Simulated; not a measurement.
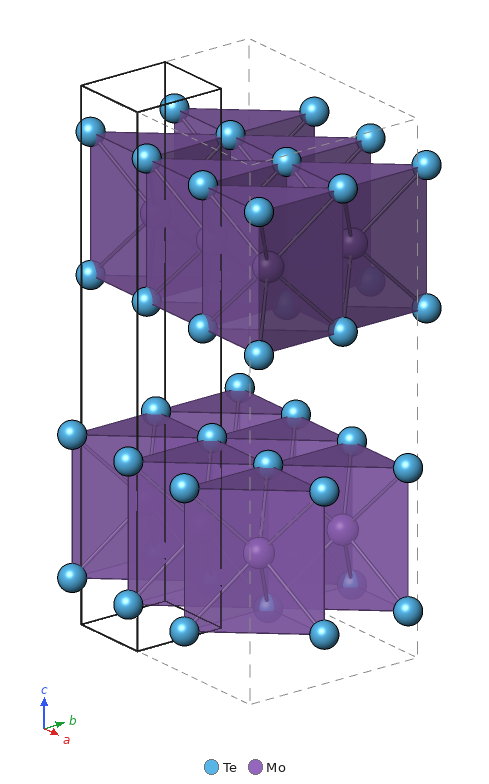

Drawn in the polyhedral manner and seen slightly off an axis. Shown are 3×2×1 repeats of the conventional unit cell, one of them outlined in solid lines. A few atoms beyond the faces are included.

Te2Mo, space group P6_3/mmc (No. 194), a = 3.50 Å, b = 3.50 Å, c = 13.69 Å, α = 90.00°, β = 90.00°, γ = 120.00°.

Results below were computed with DFT PBE+D3(BJ), scalar-relativistic, plane waves, PAW; the settings were a plane-wave cutoff of 420 eV, k-points about 0.23 Å⁻¹ apart, Gaussian smearing of 0.1 eV, no spin polarisation.

### What is the electronic character?

A semiconductor at this level, with a gap of 0.59 eV on the k-mesh (the true edges may lie between mesh points, so the gap can be somewhat smaller).

### Would the cell expand or shrink if it could?

The computed pressure is 0.0 GPa, close to zero.

Its origin is a structure as deposited in the Crystallography Open Database. Earlier steps of the study may have refined or changed the cell and positions. A calculation with the program used it as input.

Time and hardware: the PBE+D3(BJ) single point behind this (12 atoms in its input) took 40 s of wall time on 2 threads of Intel Xeon Platinum 8488C (Sapphire Rapids), with a peak memory of 1.7 GiB. The host was shared with other jobs. The program was a development build.
